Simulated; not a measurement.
# Bands by layer and vacuum level of the (110) face of hcp Y (16-atom slab), part 2 of 3

Aim: the bands that angle-resolved photoemission would see on the (110) face of hcp Y (16-atom slab), and the vacuum level.

DFT, PBEsol, plane-wave PAW, default files, scalar-relativistic.

So far, work function, upper face (eV): step 3 (relaxing the atoms) 3.07.

## Step 4: Bands by layer

The main run: bands along the zone's path, each state's share in the top and middle regions, the DOS and the planar potential.

input.yaml reads:

```yaml
crystal:
  lattice:
    - [5.7306, 0.0, 0.0]
    - [0.0, 6.3174821156, 0.0]
    - [0.0, 0.0, 28.7659000001]
  atoms:
    - { symbol: "Y", position: [0.75, 0.3224265338, 0.7132104729] }
    - { symbol: "Y", position: [0.25, 0.6775734662, 0.7132104729] }
    - { symbol: "Y", position: [0.75, 0.8275256324, 0.6534115681] }
    - { symbol: "Y", position: [0.25, 0.1724743676, 0.6534115681] }
    - { symbol: "Y", position: [0.75, 0.330736755, 0.5938603172] }
    - { symbol: "Y", position: [0.25, 0.669263245, 0.5938603172] }
    - { symbol: "Y", position: [0.75, 0.833333333, 0.531698991] }
    - { symbol: "Y", position: [0.25, 0.166666667, 0.531698991] }
    - { symbol: "Y", position: [0.75, 0.333333333, 0.468301009] }
    - { symbol: "Y", position: [0.25, 0.666666667, 0.468301009] }
    - { symbol: "Y", position: [0.75, 0.830736755, 0.4061396828] }
    - { symbol: "Y", position: [0.25, 0.169263245, 0.4061396828] }
    - { symbol: "Y", position: [0.75, 0.3275256324, 0.3465884319] }
    - { symbol: "Y", position: [0.25, 0.6724743676, 0.3465884319] }
    - { symbol: "Y", position: [0.75, 0.8224265338, 0.2867895271] }
    - { symbol: "Y", position: [0.25, 0.1775734662, 0.2867895271] }
kpoints:
  mp_grid: { grid: [8, 6, 1] }
scf:
  occupations: { method: fermi_dirac, width: 0.05 }
  n_extra_bands: 29
hamiltonian:
  xc: pbesol
  pseudopotentials: { kind: paw }
output:
  forces: true
  write_potential: true
  volumetric_format: []
  efg: { contact_densities: true }
  dos:
    projected: true
    de: 0.05
    e_range: [-30, 12]
    method: { smearing: { sigma: 0.15, scheme: gaussian } }
  eigenstates:
    kpoints:
      - [0.5, 0.0, 0.0]
      - [0.45, 0.0, 0.0]
      - [0.4, 0.0, 0.0]
      - [0.35, 0.0, 0.0]
      - [0.3, 0.0, 0.0]
      - [0.25, 0.0, 0.0]
      # [... 28 more points ...]
      - [0.5, 0.125, 0.0]
      - [0.5, 0.0625, 0.0]
    e_range: [-8.0, 4.0]
    unfold:
      supercell_matrix: [[1, 0, 0], [0, 1, 0], [0, 0, 1]]
      layers:
        axis: 3
        edges: [0.147736, 0.376364, 0.410424, 0.589576, 0.623635, 0.852262]
```

Launch:

```sh
$ dft run input.yaml --threads 4 --pin off --max-ram 12288MiB --backend cpu --events-out ev --progress --plain --runs-dir out
```

Numbers of over 12 decimals in the logs are rounded to 6 here.

Output:

```text
[...]
Y: output.efg is read without spin–orbit coupling, which moves field gradients at and beside such atoms by some per cent and up to a factor of two; PAW files take it under magnetization.noncollinear and magnetization.spin_orbit
[...]
Crystal: 16 atoms, lattice volume = 1041.411 Å³
Basis set: ecut = 420 eV, 20387 PW (Γ), exchange–correlation on 80×90×400 points (8 copies of the dense FFT grid, shifted against one another)
Bands: 117, of which v1, the nominal top of the filled ones, is band 88 counted from 1 (87 counted from 0)
Symmetry: 8 space group operations
[...]
k-points: 20 of 48
[...]
SCF iter   1: F=—  HF=-60716.129179 eV  |F-HF|=—  |Δ(HF+E_count)|=         —  Δρ=3.10e-3  dr2=1.33e0  ethr=1.77e-3  ⟨swp⟩=10.8  Hψ=10850  notcnv=0  defer=5
[...]
SCF iter   8: F=-60716.093860 eV  HF=-60716.093860 eV  |F-HF|=6.50e-9  |Δ(HF+E_count)|=   5.72e-8  Δρ=1.62e-6  dr2=4.57e-8  ethr=5.68e-11  ⟨swp⟩=22.4  Hψ=17236  notcnv=0
SCF 1 converged in 8 iterations: F = -60716.093860 eV  dr2 = 4.57e-8
[...]
SCF converged after 8 iterations
Free energy (F): -60716.093860 eV
[...]
Internal energy: -60715.831463 eV  (E = F + TS)
E sigma→0 (E₀):  -60715.962662 eV
Entropy (-TS):   -0.262397 eV (-16.400 meV/atom)
Fermi energy:    3.203099 eV
[...]
--- Forces (eV/Å), atoms counted from 1 ---
  atom   1  Y     -0.00000000    -0.01541917     0.00981836
  atom   2  Y     -0.00000000     0.01541917     0.00981836
  atom   3  Y     -0.00000000     0.02624394     0.00861385
  atom   4  Y     -0.00000000    -0.02624394     0.00861385
  atom   5  Y     -0.00000000     0.00830489     0.01677645
  atom   6  Y      0.00000000    -0.00830489     0.01677645
  atom   7  Y     -0.00000000     0.02620915    -0.17756387
  atom   8  Y     -0.00000000    -0.02620915    -0.17756387
  atom   9  Y     -0.00000000     0.02620915     0.17756387
  atom  10  Y     -0.00000000    -0.02620915     0.17756387
  atom  11  Y     -0.00000000     0.00830489    -0.01677645
  atom  12  Y      0.00000000    -0.00830489    -0.01677645
  atom  13  Y     -0.00000000     0.02624394    -0.00861385
  atom  14  Y     -0.00000000    -0.02624394    -0.00861385
  atom  15  Y     -0.00000000    -0.01541917    -0.00981836
  atom  16  Y     -0.00000000     0.01541917    -0.00981836
  max |Σ_I F_I| component: 2.91e-17 eV/Å
--- PAW observables at the nuclei: V_zz in 10²¹ V/m², potentials from the cell's mean, atoms counted from 1 ---
  atom   1  Y  V_zz =    +3.505579   η = 0.4830   by run symmetry: allowed
            electrostatic potential = -5706.775287 V   contact ρ = 443173.425324 e/Å³
  atom   2  Y  V_zz =    +3.505579   η = 0.4830   by run symmetry: allowed
            electrostatic potential = -5706.775287 V   contact ρ = 443173.425324 e/Å³
  atom   3  Y  V_zz =    -4.453547   η = 0.0549   by run symmetry: allowed
            electrostatic potential = -5707.753478 V   contact ρ = 443168.899502 e/Å³
  atom   4  Y  V_zz =    -4.453547   η = 0.0549   by run symmetry: allowed
            electrostatic potential = -5707.753478 V   contact ρ = 443168.899502 e/Å³
  atom   5  Y  V_zz =    -1.997157   η = 0.8720   by run symmetry: allowed
            electrostatic potential = -5707.779639 V   contact ρ = 443168.298210 e/Å³
  atom   6  Y  V_zz =    -1.997157   η = 0.8720   by run symmetry: allowed
            electrostatic potential = -5707.779639 V   contact ρ = 443168.298210 e/Å³
  atom   7  Y  V_zz =    +2.344426   η = 0.3065   by run symmetry: allowed
            electrostatic potential = -5707.680977 V   contact ρ = 443168.757161 e/Å³
  atom   8  Y  V_zz =    +2.344426   η = 0.3065   by run symmetry: allowed
            electrostatic potential = -5707.680977 V   contact ρ = 443168.757161 e/Å³
  atom   9  Y  V_zz =    +2.344426   η = 0.3065   by run symmetry: allowed
            electrostatic potential = -5707.680977 V   contact ρ = 443168.757161 e/Å³
  atom  10  Y  V_zz =    +2.344426   η = 0.3065   by run symmetry: allowed
            electrostatic potential = -5707.680977 V   contact ρ = 443168.757161 e/Å³
  atom  11  Y  V_zz =    -1.997157   η = 0.8720   by run symmetry: allowed
            electrostatic potential = -5707.779639 V   contact ρ = 443168.298210 e/Å³
  atom  12  Y  V_zz =    -1.997157   η = 0.8720   by run symmetry: allowed
            electrostatic potential = -5707.779639 V   contact ρ = 443168.298210 e/Å³
  atom  13  Y  V_zz =    -4.453547   η = 0.0549   by run symmetry: allowed
            electrostatic potential = -5707.753478 V   contact ρ = 443168.899502 e/Å³
  atom  14  Y  V_zz =    -4.453547   η = 0.0549   by run symmetry: allowed
            electrostatic potential = -5707.753478 V   contact ρ = 443168.899502 e/Å³
  atom  15  Y  V_zz =    +3.505579   η = 0.4830   by run symmetry: allowed
            electrostatic potential = -5706.775287 V   contact ρ = 443173.425324 e/Å³
  atom  16  Y  V_zz =    +3.505579   η = 0.4830   by run symmetry: allowed
            electrostatic potential = -5706.775287 V   contact ρ = 443173.425324 e/Å³
--- Band table (eV; the first three rows and the last of 20) ---
  k-point 0: bands = [... 84 lower, 2.8590, 2.9076, 2.9234, 2.9643, 2.9921, 3.1647, 3.2370, 3.3929, ... 25 higher]
  k-point 1: bands = [... 84 lower, 2.8866, 2.8880, 2.9056, 2.9701, 3.0597, 3.1572, 3.2764, 3.3649, ... 25 higher]
  k-point 2: bands = [... 84 lower, 2.7987, 2.8729, 2.9951, 3.0289, 3.1531, 3.1598, 3.2580, 3.3522, ... 25 higher]
  k-point 19: bands = [... 84 lower, 3.3093, 3.3093, 3.3093, 3.3093, 3.4003, 3.4003, 3.4003, 3.4003, ... 25 higher]
```

Run time: 2.3 min. Hardware: 4 threads of Arm Neoverse V1, shared host; peak memory 4.4 GiB; 9.1 min of CPU time.

This step gave:

* free energy: -60716.0939 eV
* energy at zero smearing: -60715.9627 eV
* smearing term TS: 0.2624 eV
* Fermi energy: 3.203 eV
* zero of energy: Fermi level
* share of occupied states in no projected shell: 0.0069 of the occupied states in the window
* DOS at the Fermi level: 32.05 states/eV/cell
* work function, upper face: 3.064 eV
* work function, lower face: 3.064 eV

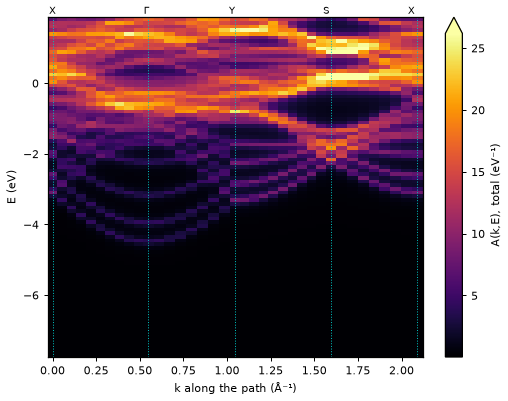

A(k,E), total over k along the path and E. Zero: Fermi level.

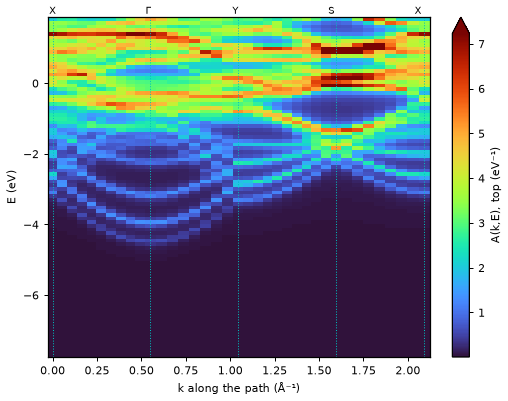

A(k,E), top over k along the path and E. Zero: Fermi level.

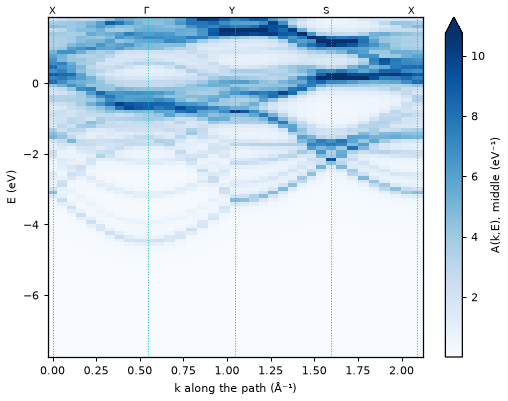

A(k,E), middle over k along the path and E. Zero: Fermi level.

Peaks of A(k,E) at the labelled points: for each region the eleven nearest the zero at most, each over 6 % of that point's highest, and the highest may be left out; weight and spread sum the levels within three half widths or 0.3 eV, so near peaks share levels. Peaks of the spectral function, the first 40 of 124 rows:

```tsv
point	weight on	E (eV)	A (1/eV)	weight near the peak	rms spread of levels (eV)
X	total	-1.06	10.48	4	0.099
X	total	-0.86	10.63	4	0.099
X	total	-0.5	12.45	4	0.059
X	total	-0.42	12.66	4	0.059
X	total	0.08	22.12	10	0.126
X	total	0.24	23.01	12	0.15
X	total	0.44	21.06	12	0.162
X	total	0.7	16.5	12	0.185
X	total	0.84	17.49	10	0.167
X	total	1.02	14.73	8	0.154
X	total	1.24	14.27	8	0.146
X	top	-1.36	2.431	0.734	0.071
X	top	-1.06	3.17	1.18	0.099
X	top	-0.86	2.961	1.18	0.099
X	top	-0.52	4.144	1.356	0.059
X	top	-0.42	4.068	1.356	0.059
X	top	-0.08	3.964	1.407	0.08
X	top	0.08	4.605	2.269	0.136
X	top	0.24	5.143	2.57	0.146
X	top	0.42	5.133	2.772	0.155
X	top	0.92	5.192	2.107	0.118
X	top	1.02	4.427	2.309	0.147
X	middle	-1.38	4.713	1.923	0.072
X	middle	-1.06	2.218	0.908	0.096
X	middle	-0.86	2.976	0.908	0.096
X	middle	-0.42	3.723	1.083	0.058
X	middle	0.08	9.474	3.842	0.112
X	middle	0.24	8.936	5.017	0.155
X	middle	0.46	8.288	4.817	0.167
X	middle	0.7	6.948	4.319	0.164
X	middle	0.82	5.91	3.251	0.157
X	middle	1.04	3.885	2.233	0.168
X	middle	1.24	4.123	1.844	0.141
Γ	total	-1.24	9.4	4	0.108
Γ	total	-1.04	10.07	6	0.168
Γ	total	-0.86	12.95	10	0.179
Γ	total	-0.62	22.23	11	0.159
Γ	total	-0.44	17.26	13	0.172
Γ	total	-0.28	19.85	9	0.146
Γ	total	-0.02	10.33	7	0.171
```

The DOS has structure finer than the step of the table below, so its rows give means over 2 eV, whole bins alone (the curve runs from -25.4 to 1.52 eV). Peaks (eV: height): total -23.3: 68.6, -22.4: 150, 1.3: 35.6; Y 4d -0.1: 28.7, 1.3: 30.3; Y 5s -3.1: 3.98, -2.6: 4.44, -2.0: 6.02, -0.2: 2.15; Y 5p* 0.1: 2.34, 1.3: 3.47; Y 4p -23.3: 67.9, -22.4: 149.

* holds the states left over by the projection beside any projected weight of its own. DOS against E, zero at the Fermi level; means over each step; values in states/eV/cell:

```tsv
E (eV)	total	Y 4d	Y 5s	Y 5p*	Y 4p
-24	11.7	0.0731	0.0432	0	11.6
-22	36.3	0.303	0.162	0	35.8
-20	0	0	0	0	0
-18	0	0	0	0	0
-16	0	0	0	0	0
-14	0	0	0	0	0
-12	0	0	0	0	0
-10	0	0	0	0	0
-8	0	0	0	0	0
-6	0	0	0	0	0
-4	1.67	0.0771	1.56	0.0364	0
-2	10.3	5.50	4.48	0.287	0
0	24.8	21.7	1.65	1.48	0
```

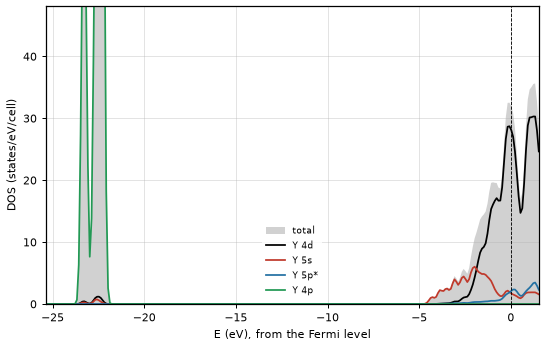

DOS against E. The peaks of deep states run off the scale.

Simulated valence spectra by photon energy, shown to 13 eV, since a deeper line would dwarf them at some energies; the 100 % can be that line's tail at the edge; this run's widths, added to any smearing of the DOS itself: Gaussian 0.6 eV, Lorentzian 0.2 eV. The intensity by binding energy, zero at the Fermi level; values in % of the maximum within 13 eV:

```tsv
binding energy (eV)	21.2 eV	60 eV	1486.7 eV	9251.7 eV
0	67.9	68.6	67.4	36.3
2	26.0	38.9	40.7	96.9
4	1.000	5.74	6.35	30.3
6	0.231	0.512	0.698	1.44
8	0.116	0.374	0.604	1.09
10	0.0699	0.385	0.691	1.22
12	-	0.475	0.908	1.60
```

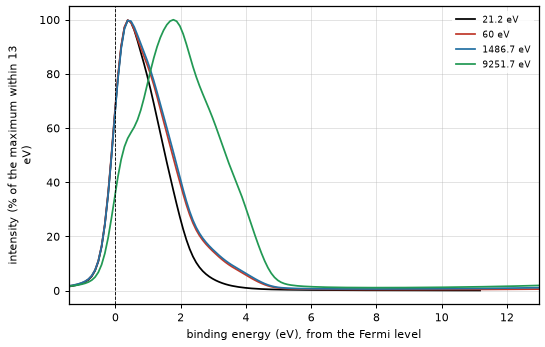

Intensity, plotted against binding energy.

Maxima picked by a test of local sharpness, so broad peaks and shoulders can be missing; peaks within 0.45 eV of a curve's cut are left out. Valence peaks, by row:

```tsv
photon energy (eV)	binding energy (eV)	height (% of the maximum within 13 eV)	main shell	its share (%)
21.2	0.4	100	Y 4d	99.69
60	23.15	693.2	Y 4p	99.7
60	22.45	1001	Y 4p	99.61
60	0.4	100	Y 4d	93.67
1487	22.45	2282	Y 4p	99.81
1487	0.4	100	Y 4d	93.25
9252	22.45	4052	Y 4p	99.83
9252	1.8	100	Y 5s	90.37
```

The planar mean, electrostatic potential oscillates, so the rows of the table below give means over windows of 1.73 Å about each position, cut where the curve ends. Its maxima inside the range that stand out by 2 % of the span (Å: eV): 9.1: -4.19, 10.8: -4.02, 12.5: -3.48, 14.4: -3.19, 16.3: -3.48, 18.0: -4.02, 19.7: -4.19. Its minima: 8.3: -7.67, 9.9: -7.26, 11.7: -7.38, 13.5: -7.35, 15.2: -7.35, 17.1: -7.38, 18.8: -7.26, 20.4: -7.67.

From the Fermi level. The planar mean, electrostatic potential by z; means over each step:

```tsv
z (Å)	planar mean, electrostatic potential (eV)
0.86	3.06
2.59	3.06
4.32	3.05
6.05	2.59
7.78	-4.03
9.51	-5.90
11.24	-5.86
12.97	-5.57
14.70	-5.44
16.43	-5.55
18.16	-5.85
19.89	-6.03
21.62	-0.531
23.35	2.93
25.08	3.06
26.81	3.06
28.54	3.06
```

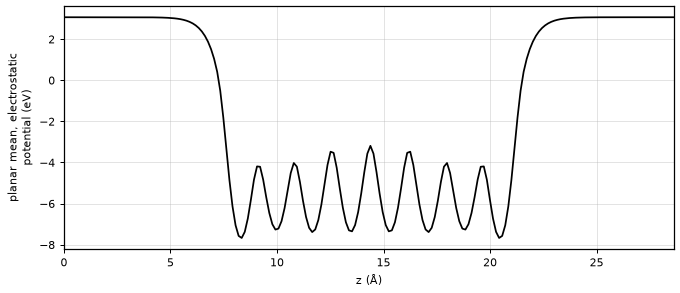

Planar mean, electrostatic potential, plotted against z.

The intensity, Y L-beta2 has structure finer than the step of the table below, so its rows give means over 2 eV, whole bins alone (the curve runs from -25.4 to 1.43 eV). Peaks (eV: height): -0.6: 99.9.

Shapes are the site's partial DOS without matrix elements, which overweights lines from ligand s bands. Intensity, Y L-beta2 against emission energy less the core level's binding energy, zero at the Fermi level; means over each step:

```tsv
emission energy less the core level's binding energy (eV)	intensity, Y L-beta2 (% of the unpolarised maximum)
-24	1.24
-22	2.03
-20	0.505
-18	0.359
-16	0.390
-14	0.487
-12	0.661
-10	0.975
-8	1.61
-6	3.21
-4	9.93
-2	52.7
0	71.5
```

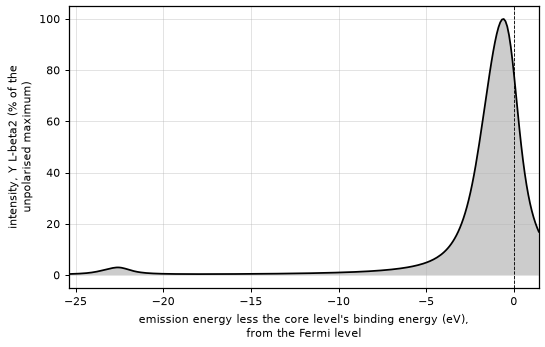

Intensity, Y L-beta2 against emission energy less the core level's binding energy.

Sums over each group's atoms; left-over states aren't shared out by site. Site centres, by row:

```tsv
group	element	shell	occupied states	centre of occupied part (eV)	centre up to the window's top (eV)
layer 1	Y	5s	2.054	-2.155	-1.599
layer 1	Y	4p	11.9	-23.27	-23.27
layer 1	Y	4d	3.651	-1.067	0.1784
layer 2	Y	5s	1.749	-2.863	-2.313
layer 2	Y	4p	11.84	-22.41	-22.41
layer 2	Y	4d	4.342	-1.309	-0.2645
layer 3	Y	5s	1.68	-3.016	-2.475
layer 3	Y	4p	11.83	-22.41	-22.41
layer 3	Y	4d	4.304	-1.436	-0.2845
middle	Y	5s	3.41	-2.971	-2.519
middle	Y	4p	23.68	-22.5	-22.5
middle	Y	4d	8.501	-1.399	-0.2163
other layers	Y	5s	5.483	-2.645	-2.087
other layers	Y	4p	35.57	-22.7	-22.7
other layers	Y	4d	12.3	-1.282	-0.09874
```

The spectra weight each projected shell by its atomic cross section (Dirac–Hartree–Slater) and angular factor, for linear light with the analyser at 30° from the polarisation. Broadening, on top of any smearing of the DOS itself: a Gaussian of 0.6 eV and a Lorentzian of 0.2 eV plus 0 times the binding energy (full widths), Fermi edge at 300 K. Each atom is damped by exp[−depth/(λ cos θ)], θ = 0° from the normal, λ from the universal curve. Curves are cut 10 eV under the photon energy, above any shell that the free atom's threshold puts out of reach, or at the lower edge of the window: 11.2 eV at 21.2 eV, 25.4 eV at 60 eV, 25.4 eV at 1486.7 eV and 25.4 eV at 9251.7 eV. A star in tables and legends marks shells that hold the states left over by the projection (0.7 % of the filled ones), a stand-in for orbitals that the files don't project on. Dipole terms alone, which is rough above 3 keV; no background, satellites or final-state effects.

How the area divides among the shells (%):

```tsv
shell	21.2 eV	60 eV	1486.7 eV	9251.7 eV
Y 5s	0.5	2.8	1.5	4.8
Y 4p	0.0	87.2	93.1	94.3
Y 4d	99.3	10.0	5.4	0.8
```

Cross sections used, in Mb an electron:

```tsv
shell	21.2 eV	60 eV	1486.7 eV	9251.7 eV
Y 5s	0.034	0.025	2.0e-4	4.8e-6
Y 4p	-	0.17	0.0021	1.9e-5
Y 4d	4.2	0.040	4.0e-4	5.8e-7
```

Regions along c: top from 17.9 to 24.5 Å, middle from 11.8 to 17.0 Å.

States with weight above 0.08 nearest the zero at X of the zone, within the window kept, -4.5 to 1.8 eV (levels that the program groups as degenerate share a row):

```tsv
E (eV)	weight, total	weight, top	weight, middle
-0.53	2.00	0.70	0.47
-0.41	2.00	0.65	0.61
-0.09	2.00	0.66	0.41
0.07	2.00	0.42	0.90
0.08	2.00	0.33	0.98
0.24	2.00	0.63	0.37
0.25	2.00	0.23	1.19
0.41	2.00	0.61	0.61
0.47	2.00	0.36	0.97
0.57	2.00	0.59	0.66
```

States with weight above 0.08 nearest the zero at Y of the zone, within the window kept, -4.5 to 1.8 eV (levels that the program groups as degenerate share a row):

```tsv
E (eV)	weight, total	weight, top	weight, middle
-0.77	2.00	0.39	0.95
-0.54	2.00	0.50	0.56
-0.35	2.00	0.81	0.25
-0.32	2.00	0.60	0.49
-0.22	2.00	0.19	1.29
0.00	2.00	0.59	0.61
0.08	2.00	0.36	1.00
0.17	2.00	0.94	0.07
0.34	2.00	0.50	0.71
0.70	2.00	0.98	0.02
```

States with weight above 0.08 nearest the zero at S of the zone, within the window kept, -4.5 to 1.8 eV (levels that the program groups as degenerate share a row):

```tsv
E (eV)	weight, total	weight, top	weight, middle
-1.69	4.00	0.68	2.20
-1.36	4.00	1.65	0.41
-0.05	4.00	1.57	0.54
0.11	4.00	0.86	1.82
0.20	4.00	1.13	1.19
0.29	4.00	0.55	2.01
0.89	4.00	1.80	0.30
0.94	4.00	1.55	0.61
1.13	4.00	0.32	2.71
1.25	4.00	0.56	1.93
```

The largest force component on a free atom is 0.026 eV/Å, so the atoms are at rest for these settings too. At the Fermi level the DOS is 32.05 states/eV a cell, and on the broadened curves Y 4d holds 88 % of the total there.

(Continued in part 3 of 3.)

[Logs are printed without paths, hosts, clocks, repeated set-up lines and the standing remarks that a program may print on its own settings, such as how far it seeks lower states.]

[Hosts, paths, dates, database ids (printed as entryN), source tags and the programs' standing remarks are cut or masked in the printed files.]

[Maps of the electrostatic potential energy from the program leave out the sawtooth potential of an applied field or a dipole correction, so their vacuum need not be flat; work functions include it.]
